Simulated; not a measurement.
**AlH₂OF₃: geometry relaxation**

- system: AlH₂OF₃
- method: RKS PBE0-D4/def2-TZVP

Figures and captions count atoms from 1; the log counts them from 0 in places.

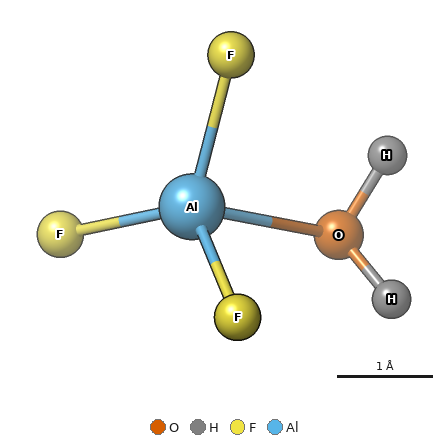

*The structure as given in the input (ball-and-stick view, seen at a tilt). Sticks mark near contacts.*

Bond lengths as drawn: Al–F 1.67 to 1.68 Å, Al–O 1.97 Å and H–O 0.98 Å.

### Key numbers

| quantity | value |
| --- | --- |
| outcome | converged |
| total energy | −16826.5156 eV |
| mean-field energy | −16826.4304 eV |
| dispersion energy | −0.0851 eV |
| SCF solution under orbital rotations | stable |
| largest force (length of the vector) at the end | 0.003 eV/Å |
| dipole moment | 5.43 D |
| hardware | 4 threads of Arm Neoverse V1, 23 GiB of memory available, shared host |
| wall time | 13 s (CPU time 46 s) |
| peak memory | 0.36 GiB |

### Input file
```yaml
crystal:
  periodic: [false, false, false]
  atoms:
    - {symbol: O, position_ang: [0.046429, 0.707543, -0.929966]}
    - {symbol: H, position_ang: [-0.739696, 0.411097, -1.436529]}
    - {symbol: H, position_ang: [0.829530, 0.344862, -1.396820]}
    - {symbol: F, position_ang: [1.388639, -1.108597, 0.508838]}
    - {symbol: Al, position_ang: [-0.027152, -0.245144, 0.795894]}
    - {symbol: F, position_ang: [-0.013902, 0.903346, 2.008547]}
    - {symbol: F, position_ang: [-1.483847, -1.013107, 0.450136]}
basis:
  gaussian: {orbitals: def2-TZVP}
hamiltonian: {xc: pbe0, dispersion: d4}
relax: {f_tol: 0.005, max_steps: 200}
```

Launch command:
```bash
dft run in.yaml --threads 4 --pin off --events-out ev --progress --plain --max-ram 9574MiB
```

### The program's output
```
Functional definition: PBE0
  name "PBE0"
  cite "Adamo & Barone, J. Chem. Phys. 110, 6158 (1999) doi:10.1063/1.478522"
  cite "Perdew, Burke & Ernzerhof, Phys. Rev. Lett. 77, 3865 (1996) doi:10.1103/PhysRevLett.77.3865"
  parent pbe
  parameter a = 0.25
  parameter kappa = 0.804
  parameter beta = 0.06672455060314922
  exchange = (1 - a)*pbe_x(kappa = kappa, mu = beta*pi^2/3) + a*exact_x
  correlation = pbe_c(beta = beta)
986 factors; their error is unknown
mean field evaluation 1: about -16818.7103 eV, gradient 7.4e1 eV
mean field evaluation 2: about -16809.4370 eV, gradient 1.1e2 eV
mean field evaluation 4: about -16826.3069 eV, gradient 3.1e0 eV
mean field evaluation 8: about -16826.3714 eV, gradient 2.0e-2 eV
mean field -16826.37136465 eV, -618.3577423267 hartree, gradient 3.6e-5 eV, S^2 0.000000; 0 other end points of the search recorded, 0 dependent functions left out
the calculation of the forces begins
reference -16826.37139409 eV, -618.3577434088 hartree; 25, 25 occupied and 148, 148 virtual orbitals, 986 factors
relax step   1: F+E_penalty+E_count = -16826.45592863 eV  Δ(F+E_penalty+E_count) = +0.000e0 eV  max|allowed force component| = 7.018e-1 eV/Å  Δτ_max = 0.0000 Å  (25 SCF iters, accepted)
these checks for a lower state are left out or cut short: starts, cluster_reference, orbital_swaps, neighbouring_geometries, increment
986 factors; their error is unknown
mean field evaluation 16: about -16826.3480 eV, gradient 2.0e0 eV
mean field -16826.40750807 eV, -618.3590705728 hartree, gradient 1.2e-5 eV, S^2 0.000000; 0 other end points of the search recorded, 0 dependent functions left out
the calculation of the forces begins
reference -16826.40753766 eV, -618.3590716604 hartree; 25, 25 occupied and 148, 148 virtual orbitals, 986 factors
relax step   2: F+E_penalty+E_count = -16826.49231349 eV  Δ(F+E_penalty+E_count) = -3.638e-2 eV  max|allowed force component| = 3.843e-1 eV/Å  Δτ_max = 0.0234 Å  (29 SCF iters, accepted)
these checks for a lower state are left out or cut short: starts, cluster_reference, orbital_swaps, neighbouring_geometries, increment
986 factors; their error is unknown
mean field -16826.42653748 eV, -618.3597698907 hartree, gradient 1.2e-5 eV, S^2 0.000000; 0 other end points of the search recorded, 0 dependent functions left out
the calculation of the forces begins
reference -16826.42656729 eV, -618.3597709862 hartree; 25, 25 occupied and 148, 148 virtual orbitals, 986 factors
relax step   3: F+E_penalty+E_count = -16826.51178768 eV  Δ(F+E_penalty+E_count) = -1.947e-2 eV  max|allowed force component| = 1.061e-1 eV/Å  Δτ_max = 0.0376 Å  (30 SCF iters, accepted)
these checks for a lower state are left out or cut short: starts, cluster_reference, orbital_swaps, neighbouring_geometries, increment
986 factors; their error is unknown
mean field evaluation 32: about -16826.4295 eV, gradient 2.8e-1 eV
mean field -16826.42962568 eV, -618.3598833801 hartree, gradient 1.1e-5 eV, S^2 0.000000; 0 other end points of the search recorded, 0 dependent functions left out
the calculation of the forces begins
reference -16826.42965566 eV, -618.3598844819 hartree; 25, 25 occupied and 148, 148 virtual orbitals, 986 factors
relax step   4: F+E_penalty+E_count = -16826.51473869 eV  Δ(F+E_penalty+E_count) = -2.951e-3 eV  max|allowed force component| = 1.168e-1 eV/Å  Δτ_max = 0.0525 Å  (28 SCF iters, accepted)
these checks for a lower state are left out or cut short: starts, cluster_reference, orbital_swaps, neighbouring_geometries, increment
986 factors; their error is unknown
mean field -16826.43034052 eV, -618.3599096502 hartree, gradient 1.1e-5 eV, S^2 0.000000; 0 other end points of the search recorded, 0 dependent functions left out
the calculation of the forces begins
reference -16826.43037045 eV, -618.3599107501 hartree; 25, 25 occupied and 148, 148 virtual orbitals, 986 factors
relax step   5: F+E_penalty+E_count = -16826.51548443 eV  Δ(F+E_penalty+E_count) = -7.457e-4 eV  max|allowed force component| = 1.916e-2 eV/Å  Δτ_max = 0.0134 Å  (29 SCF iters, accepted)
these checks for a lower state are left out or cut short: starts, cluster_reference, orbital_swaps, neighbouring_geometries, increment
986 factors; their error is unknown
mean field -16826.43041030 eV, -618.3599122142 hartree, gradient 1.2e-5 eV, S^2 0.000000; 0 other end points of the search recorded, 0 dependent functions left out
the calculation of the forces begins
reference -16826.43044023 eV, -618.3599133141 hartree; 25, 25 occupied and 148, 148 virtual orbitals, 986 factors
relax step   6: F+E_penalty+E_count = -16826.51552552 eV  Δ(F+E_penalty+E_count) = -4.109e-5 eV  max|allowed force component| = 2.886e-3 eV/Å  Δτ_max = 0.0032 Å  (31 SCF iters, accepted)
986 factors; their error is unknown
mean field evaluation 64: about -16826.3831 eV, gradient 2.9e-1 eV
```

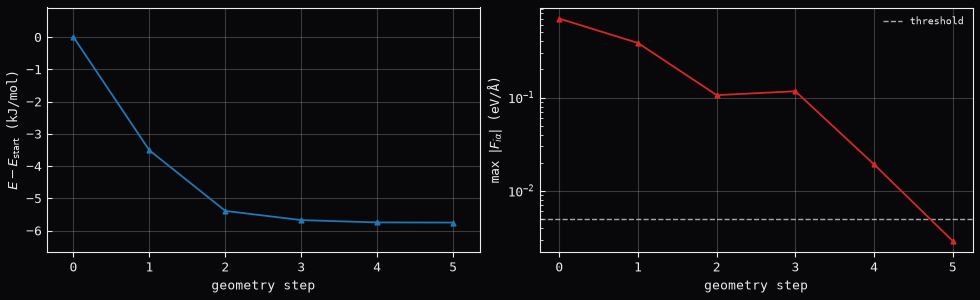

*Progress of the relaxation, step by step (the first geometry is step 0 here and step 1 in the log).*

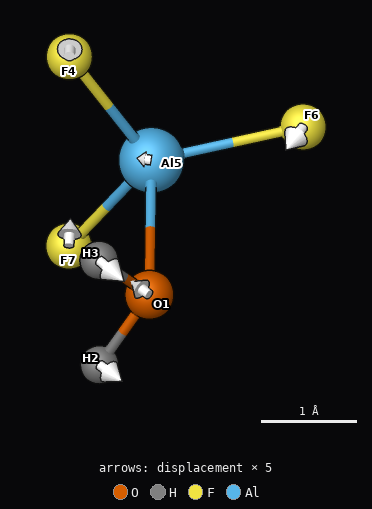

*The starting structure with the displacements as white arrows, magnified 5 times (ball-and-stick view, seen at an oblique angle). The two geometries are laid on each other by the best rigid fit.*

H3 moves most after the best rigid fit: 0.082 Å. By element the largest moves are H 0.082 Å, F 0.081 Å, O 0.057 Å, Al 0.033 Å. Among the contacts that change: O1–Al5 1.973 → 1.937 Å, Al5–F7 1.683 → 1.655 Å, Al5–F6 1.670 → 1.644 Å, O1–H2 0.981 → 0.965 Å. Among the angles that change: H2–O1–Al5 106.0° → 112.3°, O1–Al5–F4 93.9° → 96.2°, O1–Al5–F6 107.6° → 105.4°. After 5 geometry steps the energy has fallen by 5.75 kJ/mol. The largest force component goes from 0.7 to 0.0029 eV/Å. (Atoms are counted from 1 in the order of the input.)

```
mean field -16826.43041030 eV, -618.3599122142 hartree, gradient 1.2e-5 eV, S^2 0.000000; 1 other end points of the search recorded, 0 dependent functions left out
the calculation of the forces begins
reference -16826.43044023 eV, -618.3599133141 hartree; 25, 25 occupied and 148, 148 virtual orbitals, 986 factors
Total energy: -16826.51555545 eV, -618.3630412408 hartree
Atom 0 at     0.043500     0.652783    -0.913635 Å, force     0.000133    -0.002201     0.001634 eV/Å
Atom 1 at    -0.734705     0.479844    -1.457762 Å, force     0.002365     0.000147     0.001708 eV/Å
Atom 2 at     0.830151     0.422737    -1.423405 Å, force    -0.002591     0.000625     0.001670 eV/Å
Atom 3 at     1.367009    -1.142069     0.572395 Å, force     0.001349     0.000397    -0.001550 eV/Å
Atom 4 at    -0.027097    -0.275954     0.785028 Å, force    -0.000273    -0.002223    -0.000455 eV/Å
Atom 5 at    -0.011403     0.905609     1.928049 Å, force     0.000337     0.002886    -0.001273 eV/Å
Atom 6 at    -1.467454    -1.042949     0.509430 Å, force    -0.001319     0.000369    -0.001733 eV/Å
Dipole moment:     0.034049     0.282483    -1.094011 e Å
```

### Trajectory as extended XYZ (Å, eV, eV/Å), 6 frames, from step=1 to step=6
```
7
Properties=species:S:1:pos:R:3:forces:R:3 step=1 energy=-16826.45593
O     0.0464    0.7075   -0.9300   -0.0192  -0.7018  -0.3959
H    -0.7397    0.4111   -1.4365    0.4911   0.2681   0.3233
H     0.8295    0.3449   -1.3968   -0.4821   0.3118   0.2938
F     1.3886   -1.1086    0.5088   -0.6131   0.3611   0.1670
Al   -0.0272   -0.2451    0.7959    0.0003   0.0188   0.0393
F    -0.0139    0.9033    2.0085   -0.0069  -0.5811  -0.6175
F    -1.4838   -1.0131    0.4501    0.6299   0.3232   0.1899
7
Properties=species:S:1:pos:R:3:forces:R:3 step=2 energy=-16826.49231
O     0.0458    0.6991   -0.9270   -0.0085  -0.3674  -0.0610
H    -0.7333    0.4255   -1.4386    0.1348   0.1309   0.1039
H     0.8241    0.3613   -1.4003   -0.1323   0.1460   0.0954
F     1.3776   -1.1165    0.5256   -0.3750   0.2407   0.0864
Al   -0.0269   -0.2482    0.7889    0.0000  -0.0418   0.0403
F    -0.0135    0.8994    1.9855   -0.0033  -0.3237  -0.3651
F    -1.4739   -1.0206    0.4660    0.3843   0.2154   0.1002
7
Properties=species:S:1:pos:R:3:forces:R:3 step=3 energy=-16826.51179
O     0.0446    0.6763   -0.9130    0.0040  -0.1061  -0.0779
H    -0.7329    0.4473   -1.4409    0.0262   0.0547   0.0346
H     0.8253    0.3856   -1.4050   -0.0299   0.0605   0.0356
F     1.3630   -1.1216    0.5421    0.0732  -0.0454   0.0237
Al   -0.0270   -0.2608    0.7876    0.0039   0.0203  -0.0992
F    -0.0126    0.8984    1.9480    0.0004   0.0557   0.0640
F    -1.4604   -1.0252    0.4814   -0.0778  -0.0397   0.0192
7
Properties=species:S:1:pos:R:3:forces:R:3 step=4 energy=-16826.51474
O     0.0432    0.6434   -0.9104    0.0026   0.0242  -0.1168
H    -0.7357    0.4917   -1.4610    0.0406  -0.0013   0.0350
H     0.8319    0.4328   -1.4268   -0.0411   0.0020   0.0325
F     1.3681   -1.1486    0.5805   -0.0316   0.0261  -0.0092
Al   -0.0271   -0.2789    0.7807   -0.0038  -0.0451   0.1037
F    -0.0113    0.9096    1.9196   -0.0004  -0.0302  -0.0377
F    -1.4691   -1.0500    0.5174    0.0337   0.0242  -0.0075
7
Properties=species:S:1:pos:R:3:forces:R:3 step=5 energy=-16826.51548
O     0.0435    0.6522   -0.9121    0.0000   0.0110   0.0052
H    -0.7354    0.4796   -1.4551    0.0031  -0.0022  -0.0126
H     0.8307    0.4222   -1.4207   -0.0025  -0.0019  -0.0128
F     1.3675   -1.1420    0.5710   -0.0038   0.0011   0.0005
Al   -0.0271   -0.2762    0.7836   -0.0006  -0.0052   0.0192
F    -0.0114    0.9070    1.9252    0.0002  -0.0034   0.0004
F    -1.4679   -1.0429    0.5082    0.0037   0.0007   0.0002
7
Properties=species:S:1:pos:R:3:forces:R:3 step=6 energy=-16826.51553
O     0.0435    0.6528   -0.9136    0.0001  -0.0022   0.0016
H    -0.7347    0.4798   -1.4578    0.0024   0.0001   0.0017
H     0.8302    0.4227   -1.4234   -0.0026   0.0006   0.0017
F     1.3670   -1.1421    0.5724    0.0013   0.0004  -0.0015
Al   -0.0271   -0.2760    0.7850   -0.0003  -0.0022  -0.0005
F    -0.0114    0.9056    1.9280    0.0003   0.0029  -0.0013
F    -1.4675   -1.0429    0.5094   -0.0013   0.0004  -0.0017
```

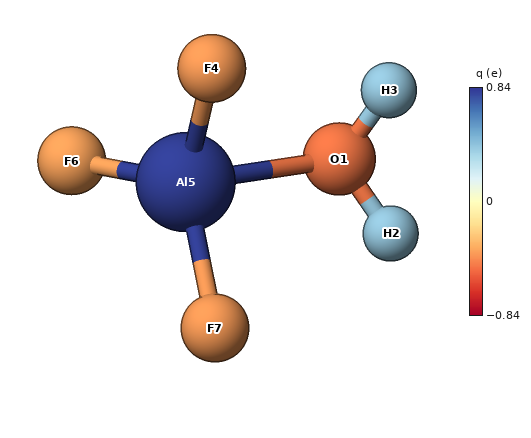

*Mulliken charges, as the colour of each atom (ball-and-stick view, seen at a tilt; atoms are numbered from 1 in the order of the input; Mulliken charges depend strongly on the basis).*

By element: O −0.47, H +0.39, F −0.37 to −0.36 and Al +0.80 e.
